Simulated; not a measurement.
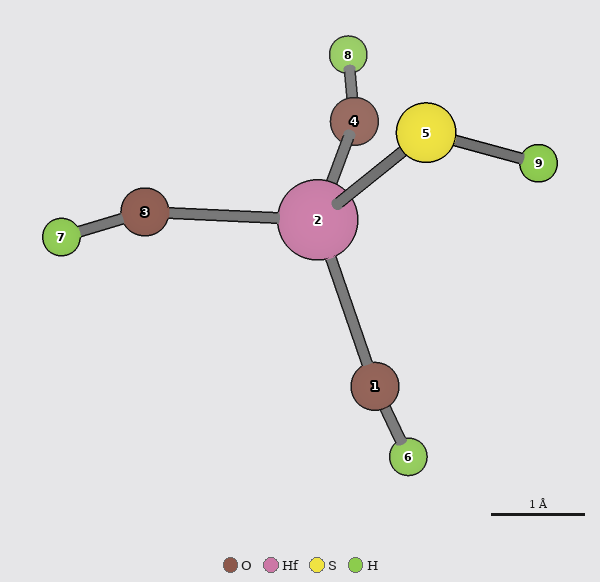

*The structure as given in the input (ball-and-stick view, seen at a tilt; atoms are numbered from 1 in the order of the input). Sticks mark near contacts.*

Bond lengths as drawn: Hf–O 1.92 Å, Hf–S 2.48 Å, H–O 0.95 Å and H–S 1.35 Å.

## HfH4SO3: single-point calculation

HfH4SO3, SMILES [OH][Hf]([OH])([OH])[SH], computed with RKS r2SCAN-D4/def2-TZVPP.

The geometry comes from this level: PBE0-D4/def2-TZVP. Figures and captions count atoms from 1; the log counts them from 0 in places.

The program's output:
```
Functional definition: r2SCAN
  name "r2SCAN"
  cite "Furness, Kaplan, Ning, Perdew & Sun, J. Phys. Chem. Lett. 11, 8208 (2020) doi:10.1021/acs.jpclett.0c02405"
  cite "Furness, Kaplan, Ning, Perdew & Sun, J. Phys. Chem. Lett. 11, 9248 (2020) doi:10.1021/acs.jpclett.0c03077"
  parent r2scan
  parameter k0 = 0.174
  parameter k1 = 0.065
  parameter a1 = 4.9479
  exchange = r2scan_x(k0 = k0, k1 = k1, a1 = a1)
  correlation = r2scan_c
1331 factors; their error is unknown
mean field evaluation 1: about -18337.0280 eV, gradient 1.1e2 eV
mean field evaluation 2: about -18216.3053 eV, gradient 2.6e2 eV
mean field evaluation 4: about -18355.2384 eV, gradient 1.5e1 eV
mean field evaluation 8: about -18355.8078 eV, gradient 2.5e-1 eV
mean field evaluation 16: about -18355.7963 eV, gradient 3.5e-3 eV
mean field -18355.79634066 eV, -674.5630735135 hartree, gradient 1.3e-5 eV, S^2 0.000000; 0 other end points of the search recorded, 0 dependent functions left out
the calculation of the forces begins
reference -18355.79635367 eV, -674.5630739919 hartree; 28, 28 occupied and 219, 219 virtual orbitals, 1331 factors
Total energy: -18355.84271751 eV, -674.5647778315 hartree
Atom 0 at    -1.260729     1.366142     0.202506 Å, force    -0.047718     0.077012     0.023918 eV/Å
Atom 1 at     0.106206     0.047217    -0.080194 Å, force     0.007430    -0.018785     0.057431 eV/Å
Atom 2 at     1.572768     0.700900    -1.126353 Å, force     0.088674     0.008574    -0.044319 eV/Å
Atom 3 at    -0.692370    -1.504948    -0.883896 Å, force    -0.063638    -0.062725    -0.032371 eV/Å
Atom 4 at     1.113512    -0.562580     2.099787 Å, force     0.047366    -0.015042     0.068610 eV/Å
Atom 5 at    -2.109219     1.795272     0.174263 Å, force    -0.047345     0.017067    -0.007759 eV/Å
Atom 6 at     2.104690     1.278289    -1.664176 Å, force     0.021068     0.035182    -0.030935 eV/Å
Atom 7 at    -0.744788    -2.318297    -1.374674 Å, force     0.002121    -0.041228    -0.028726 eV/Å
Atom 8 at    -0.090059    -0.802004     2.652739 Å, force    -0.007958    -0.000055    -0.005850 eV/Å
Dipole moment:    -0.361886     0.135943    -0.582943 e Å
```

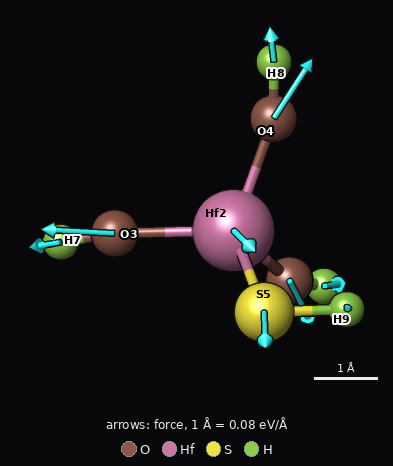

*Forces on the atoms as teal arrows (ball-and-stick view, seen at a tilt; atoms are numbered from 1 in the order of the input).*

The largest act on O3, O4 (0.10 eV/Å); O1 (0.09 eV/Å); S5 (0.08 eV/Å); Hf2 (0.06 eV/Å), among others. The geometry is not a stationary point of this energy.

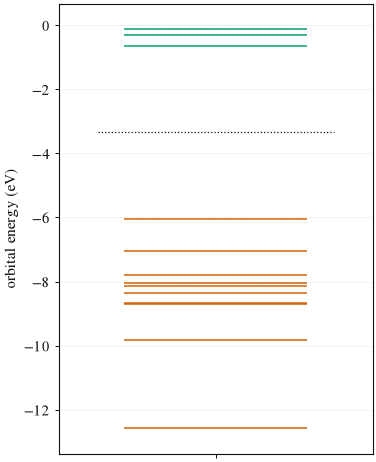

*Orbital energies near the frontier; the dotted line parts filled from empty levels, and levels within 0.02 eV of each other stand side by side.*

Highest filled −6.04 eV, lowest empty −0.63 eV, 5.41 eV apart.

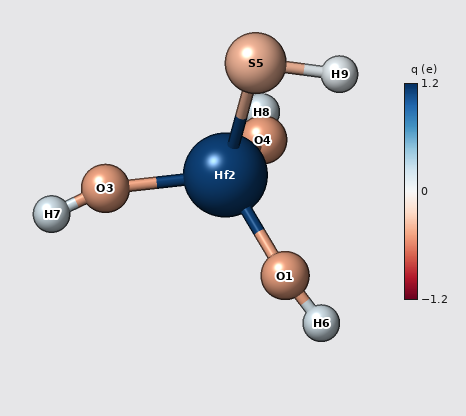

*Mulliken charges, as the colour of each atom (ball-and-stick view, seen at a tilt; atoms are numbered from 1 in the order of the input; Mulliken charges depend strongly on the basis).*

By element: O −0.47 to −0.46, Hf +1.11, S −0.39 and H +0.10 to +0.19 e.

This output came from the following input.

Input file:
```yaml
crystal:
  periodic: [false, false, false]
  atoms:
    - {symbol: O, position_ang: [-1.260729, 1.366142, 0.202506]}
    - {symbol: Hf, position_ang: [0.106206, 0.047217, -0.080194]}
    - {symbol: O, position_ang: [1.572768, 0.700900, -1.126353]}
    - {symbol: O, position_ang: [-0.692370, -1.504948, -0.883896]}
    - {symbol: S, position_ang: [1.113512, -0.562580, 2.099787]}
    - {symbol: H, position_ang: [-2.109219, 1.795272, 0.174263]}
    - {symbol: H, position_ang: [2.104690, 1.278289, -1.664176]}
    - {symbol: H, position_ang: [-0.744788, -2.318297, -1.374674]}
    - {symbol: H, position_ang: [-0.090059, -0.802004, 2.652739]}
basis:
  gaussian: {orbitals: def2-TZVPP}
hamiltonian: {xc: r2scan, dispersion: d4}
output: {forces: true, orbitals: {seedname: orbitals}}
```

Command:
```bash
dft run in.yaml --threads 4 --pin off --events-out ev --progress --plain --max-ram 10444MiB
```

Summary:

```json
{"quantity": "outcome", "value": "converged"}
{"quantity": "total energy", "value": "−18355.8427 eV"}
{"quantity": "mean-field energy", "value": "−18355.7964 eV"}
{"quantity": "dispersion energy", "value": "−0.0464 eV"}
{"quantity": "SCF solution under orbital rotations", "value": "stable"}
{"quantity": "HOMO", "value": "−6.04 eV"}
{"quantity": "LUMO", "value": "−0.63 eV"}
{"quantity": "largest force (length of the vector)", "value": "0.100 eV/Å"}
{"quantity": "dipole moment", "value": "3.36 D"}
{"quantity": "hardware", "value": "4 threads of Arm Neoverse V1, 23 GiB of memory available, shared host"}
{"quantity": "wall time", "value": "6.5 s (CPU time 24 s)"}
{"quantity": "peak memory", "value": "0.36 GiB"}
```
